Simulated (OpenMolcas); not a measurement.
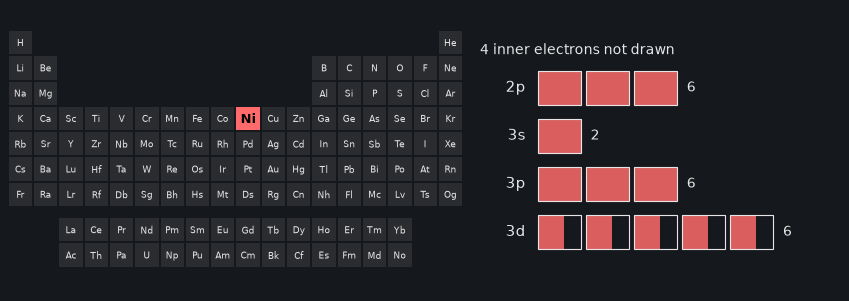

Left, the place of nickel in the periodic table; right, the outer shells of the leading configuration of the lowest level: a box for each of the 2l + 1 orbitals, shaded by the share of the shell that is filled, with the electron count at the right.

Ni⁴⁺: multiconfigurational calculation

System: Ni⁴⁺, among 4 point charges of −1.5 e at 2.02 Å, tetrahedron (Td), whose field is part of the energies.
Method: state-averaged SS-CASPT2, IPEA shift 0.25, imaginary shift 0.1 hartree, closed shells 3s 3p correlated, active space 6 electrons in the shell 3d, basis ANO-RCC-VTZP, DKH2 scalar Hamiltonian, spin-orbit coupling by RASSI with atomic mean-field integrals (OpenMolcas).

**Input file**
```
&GATEWAY
Coord
1

Ni 0.0 0.0 0.0
Basis=ANO-RCC-VTZP
Group=NoSym
NoMove
AngMom=0.0 0.0 0.0
AMFI
XField
4 Angstrom 0
1.166248 1.166248 1.166248 -1.500000
1.166248 -1.166248 -1.166248 -1.500000
-1.166248 1.166248 -1.166248 -1.500000
-1.166248 -1.166248 1.166248 -1.500000
&SEWARD
&RASSCF
FileOrb=start.orb
Symmetry=1
Spin=5
nActEl=6 0 0
Inactive=9
Ras2=5
CIRoot=5 5 1
SDav=5
CIMx=300
Iter=120 100
PrWF=0.3
OrbListing=Nothing
MaxOrb=0
>>> COPY $Project.JobIph JOB001
&RASSCF
FileOrb=start.orb
Symmetry=1
Spin=3
nActEl=6 0 0
Inactive=9
Ras2=5
CIRoot=45 45 1
SDav=45
CIMx=300
Iter=120 100
PrWF=0.3
OrbListing=Nothing
MaxOrb=0
>>> COPY $Project.JobIph JOB002
&RASSCF
FileOrb=start.orb
Symmetry=1
Spin=1
nActEl=6 0 0
Inactive=9
Ras2=5
CIRoot=50 50 1
SDav=50
CIMx=300
Iter=120 100
PrWF=0.3
OrbListing=Nothing
MaxOrb=0
>>> COPY $Project.JobIph JOB003
&RASSI
NrOfJobIphs=3 5 45 50
1 2 3 4 5
1 2 3 4 5 6 7 8 9 10 11 12 13 14 15 16 17 18 19 20 21 22 23 24 25 26 27
28 29 30 31 32 33 34 35 36 37 38 39 40 41 42 43 44 45
1 2 3 4 5 6 7 8 9 10 11 12 13 14 15 16 17 18 19 20 21 22 23 24 25 26 27
28 29 30 31 32 33 34 35 36 37 38 39 40 41 42 43 44 45 46 47 48 49 50
IphNames
JOB001
JOB002
JOB003
EJob
SpinOrbit
DIPRint=1.0
SOCoupling=1000.0
Subsets=2
Property=9
'ANGMOM' 1 'ANGMOM' 2 'ANGMOM' 3 'MLTPL  1' 1 'MLTPL  1' 2 'MLTPL  1' 3
'AMFI' 1 'AMFI' 2 'AMFI' 3
SOProperty=3
'ANGMOM' 1 'ANGMOM' 2 'ANGMOM' 3
>>> COPY JOB001 $Project.JobIph
&CASPT2
Multistate=5 1 2 3 4 5
NoMult
Frozen=5
IPEA=0.25
Imaginary=0.1
MaxIter=60
WThr=0.0 0.3 0.05
PrWF=0.5
NoMix
>>> COPY JOB002 $Project.JobIph
&CASPT2
Multistate=45 1 2 3 4 5 6 7 8 9 10 11 12 13 14 15 16 17 18 19 20 21 22
23 24 25 26 27 28 29 30 31 32 33 34 35 36 37 38 39 40 41 42 43 44 45
NoMult
Frozen=5
IPEA=0.25
Imaginary=0.1
MaxIter=60
WThr=0.0 0.3 0.05
PrWF=0.5
NoMix
>>> COPY JOB003 $Project.JobIph
&CASPT2
Multistate=50 1 2 3 4 5 6 7 8 9 10 11 12 13 14 15 16 17 18 19 20 21 22
23 24 25 26 27 28 29 30 31 32 33 34 35 36 37 38 39 40 41 42 43 44 45 46
47 48 49 50
NoMult
Frozen=5
IPEA=0.25
Imaginary=0.1
MaxIter=60
WThr=0.0 0.3 0.05
PrWF=0.5
NoMix
```

The file start.orb holds starting orbitals from an earlier step. A driver script formed the levels outside the program, from RASSI's spin-orbit matrix and the CASPT2 energies (for multi-state variants, the effective Hamiltonian), averaged over the components of each term or state. The log and the time are those of the CASPT2 step.

Command:
```bash
OMP_NUM_THREADS=1 MOLCAS_MEM=1689 MOLCAS_PROJECT=a pymolcas a.inp > a.log  # once for each step of the input, in one work folder
```

**Log (extracts)**
```
--- CASPT2 ---
Orbital specifications:
      -----------------------

      Symmetry species                           1
                                                 a
      Frozen orbitals                            5
      Inactive orbitals                          4
      Active orbitals                            5
      Secondary orbitals                        45
      Deleted orbitals                           0
      Number of basis functions                 59
Type of calculation                        SS-CASPT2
      Fock operator                              state-specific
      IPEA shift                                 0.25
      Real shift                                 0.00
      Imaginary shift                            0.10
      The input orbitals will be transformed to quasi-canonical
Reference energy:       -1521.3512361729
      E2 (Non-variational):      -0.4561781194
      Shift correction:          -0.0000450931
      E2 (Variational):          -0.4562232125
      Total energy:           -1521.8074593854
      Residual norm:              0.0000004138
      Reference weight:           0.96110
      Contributions to the CASPT2 correlation energy
      Active & Virtual Only:         -0.1240219778
      One Inactive Excited:          -0.2334542761
      Two Inactive Excited:          -0.0987018655
Reference energy:       -1521.3512361729
      E2 (Non-variational):      -0.4561717504
      Shift correction:          -0.0000450665
      E2 (Variational):          -0.4562168170
      Total energy:           -1521.8074529899
      Residual norm:              0.0000004133
      Reference weight:           0.96111
      Contributions to the CASPT2 correlation energy
      Active & Virtual Only:         -0.1240153537
      One Inactive Excited:          -0.2334546717
      Two Inactive Excited:          -0.0987017251
::    CASPT2 Root  1     Total energy:  -1521.80745939
::    CASPT2 Root  2     Total energy:  -1521.80745299
::    CASPT2 Root  3     Total energy:  -1521.80513543
::    CASPT2 Root  4     Total energy:  -1521.80499474
::    CASPT2 Root  5     Total energy:  -1521.80513451
--- CASPT2 ---
Orbital specifications:
      -----------------------

      Symmetry species                           1
                                                 a
      Frozen orbitals                            5
      Inactive orbitals                          4
      Active orbitals                            5
      Secondary orbitals                        45
      Deleted orbitals                           0
      Number of basis functions                 59
Type of calculation                        SS-CASPT2
      Fock operator                              state-specific
      IPEA shift                                 0.25
      Real shift                                 0.00
      Imaginary shift                            0.10
      The input orbitals will be transformed to quasi-canonical
Reference energy:       -1521.2185659034
      E2 (Non-variational):      -0.4638808095
      Shift correction:          -0.0000446253
      E2 (Variational):          -0.4639254348
      Total energy:           -1521.6824913382
      Residual norm:              0.0000001534
      Reference weight:           0.96057
      Contributions to the CASPT2 correlation energy
      Active & Virtual Only:         -0.1256009350
      One Inactive Excited:          -0.2460330692
      Two Inactive Excited:          -0.0922468054
Reference energy:       -1521.2185659034
      E2 (Non-variational):      -0.4638872786
      Shift correction:          -0.0000446323
      E2 (Variational):          -0.4639319109
      Total energy:           -1521.6824978143
      Residual norm:              0.0000001532
      Reference weight:           0.96057
      Contributions to the CASPT2 correlation energy
      Active & Virtual Only:         -0.1256029327
      One Inactive Excited:          -0.2460363175
      Two Inactive Excited:          -0.0922480284
::    CASPT2 Root  1     Total energy:  -1521.68249134
::    CASPT2 Root  2     Total energy:  -1521.68249781
::    CASPT2 Root  3     Total energy:  -1521.68248987
::    CASPT2 Root  4     Total energy:  -1521.68248405
::    CASPT2 Root  5     Total energy:  -1521.68275728
::    CASPT2 Root  6     Total energy:  -1521.68117316
::    CASPT2 Root  7     Total energy:  -1521.68115726
::    CASPT2 Root  8     Total energy:  -1521.68117311
::    CASPT2 Root  9     Total energy:  -1521.68068311
::    CASPT2 Root 10     Total energy:  -1521.68068272
::    CASPT2 Root 11     Total energy:  -1521.68068892
::    CASPT2 Root 12     Total energy:  -1521.68361259
::    CASPT2 Root 13     Total energy:  -1521.68372641
::    CASPT2 Root 14     Total energy:  -1521.68358402
::    CASPT2 Root 15     Total energy:  -1521.67341867
::    CASPT2 Root 16     Total energy:  -1521.67323662
::    CASPT2 Root 17     Total energy:  -1521.67310560
::    CASPT2 Root 18     Total energy:  -1521.67304668
::    CASPT2 Root 19     Total energy:  -1521.67152323
::    CASPT2 Root 20     Total energy:  -1521.67149825
::    CASPT2 Root 21     Total energy:  -1521.67147795
::    CASPT2 Root 22     Total energy:  -1521.65555620
::    CASPT2 Root 23     Total energy:  -1521.65502133
::    CASPT2 Root 24     Total energy:  -1521.65489690
::    CASPT2 Root 25     Total energy:  -1521.65493643
::    CASPT2 Root 26     Total energy:  -1521.65424257
::    CASPT2 Root 27     Total energy:  -1521.65408276
::    CASPT2 Root 28     Total energy:  -1521.65257324
::    CASPT2 Root 29     Total energy:  -1521.65256253
::    CASPT2 Root 30     Total energy:  -1521.65253342
--- CASPT2 ---
Orbital specifications:
      -----------------------

      Symmetry species                           1
                                                 a
      Frozen orbitals                            5
      Inactive orbitals                          4
      Active orbitals                            5
      Secondary orbitals                        45
      Deleted orbitals                           0
      Number of basis functions                 59
Type of calculation                        SS-CASPT2
      Fock operator                              state-specific
      IPEA shift                                 0.25
      Real shift                                 0.00
      Imaginary shift                            0.10
      The input orbitals will be transformed to quasi-canonical
Reference energy:       -1521.1527194578
      E2 (Non-variational):      -0.4658308443
      Shift correction:          -0.0000447729
      E2 (Variational):          -0.4658756171
      Total energy:           -1521.6185950750
      Residual norm:              0.0000001074
      Reference weight:           0.96052
      Contributions to the CASPT2 correlation energy
      Active & Virtual Only:         -0.1259623683
      One Inactive Excited:          -0.2509200863
      Two Inactive Excited:          -0.0889483896
Reference energy:       -1521.1527194578
      E2 (Non-variational):      -0.4659903672
      Shift correction:          -0.0000447678
      E2 (Variational):          -0.4660351350
      Total energy:           -1521.6187545929
      Residual norm:              0.0000001068
      Reference weight:           0.96049
      Contributions to the CASPT2 correlation energy
      Active & Virtual Only:         -0.1260583014
      One Inactive Excited:          -0.2509840521
      Two Inactive Excited:          -0.0889480138
::    CASPT2 Root  1     Total energy:  -1521.61859507
::    CASPT2 Root  2     Total energy:  -1521.61875459
::    CASPT2 Root  3     Total energy:  -1521.61852197
::    CASPT2 Root  4     Total energy:  -1521.61865115
::    CASPT2 Root  5     Total energy:  -1521.61855746
::    CASPT2 Root  6     Total energy:  -1521.61955902
::    CASPT2 Root  7     Total energy:  -1521.61688816
::    CASPT2 Root  8     Total energy:  -1521.61688775
::    CASPT2 Root  9     Total energy:  -1521.61695553
::    CASPT2 Root 10     Total energy:  -1521.61727185
::    CASPT2 Root 11     Total energy:  -1521.61750622
::    CASPT2 Root 12     Total energy:  -1521.61735709
::    CASPT2 Root 13     Total energy:  -1521.61767995
::    CASPT2 Root 14     Total energy:  -1521.61540973
::    CASPT2 Root 15     Total energy:  -1521.61546303
::    CASPT2 Root 16     Total energy:  -1521.61545368
::    CASPT2 Root 17     Total energy:  -1521.61189295
::    CASPT2 Root 18     Total energy:  -1521.61197872
::    CASPT2 Root 19     Total energy:  -1521.61120273
::    CASPT2 Root 20     Total energy:  -1521.61120139
::    CASPT2 Root 21     Total energy:  -1521.61118575
::    CASPT2 Root 22     Total energy:  -1521.60852383
::    CASPT2 Root 23     Total energy:  -1521.58940902
::    CASPT2 Root 24     Total energy:  -1521.58462908
::    CASPT2 Root 25     Total energy:  -1521.58463137
::    CASPT2 Root 26     Total energy:  -1521.58210333
::    CASPT2 Root 27     Total energy:  -1521.58206436
::    CASPT2 Root 28     Total energy:  -1521.58208089
::    CASPT2 Root 29     Total energy:  -1521.54173256
::    CASPT2 Root 30     Total energy:  -1521.54166089
```

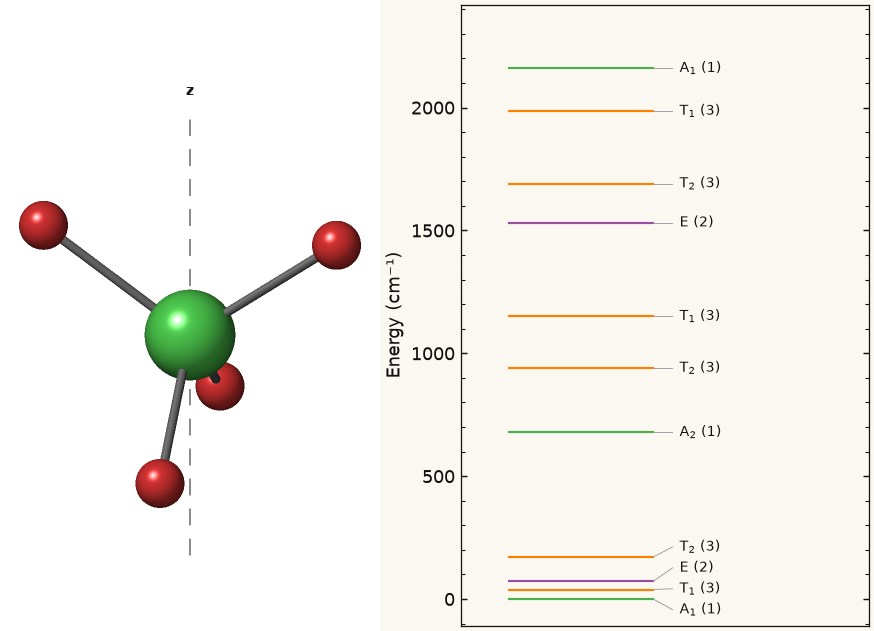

Ni⁴⁺ (3d⁶) among 4 point charges of −1.5 e at 2.02 Å, arranged as: tetrahedron (Td), with its levels. Labels give the representation in O, Td, D4 or D3 as the site allows (double group for half-integer spin) where it could be assigned and, in brackets, the degeneracy; spin-free states, where drawn, share the zero of the spin-orbit levels. The ground level is A₁, non-degenerate, 100 % from states of spin multiplicity 5. The next level lies at 39 cm⁻¹ (T₁).

**Results in brief**

| quantity | value |
| --- | --- |
| outcome | converged; degenerate states are split by up to 216 cm⁻¹ |
| energy of the lowest spin-free term | −1521.80746 hartree |
| energy of the lowest spin-orbit level | −1521.81076 hartree |
| CASPT2 correlation energy | −0.4562 hartree |
| largest spread among components of a term | 215.7 cm⁻¹ |
| lowest reference weight | 0.950 |
| hardware | 1 CPU thread, shared host |
| wall time | 20 s |

**Remarks**

The components of ¹T1, which symmetry makes degenerate, are split by 216 cm⁻¹ in CASPT2, and those of 7 more by over 50 cm⁻¹. This is an artefact; the levels of such states rest on averages and are uncertain by about as much. Limits: point charges lack covalency, field too small at true ligand charges.
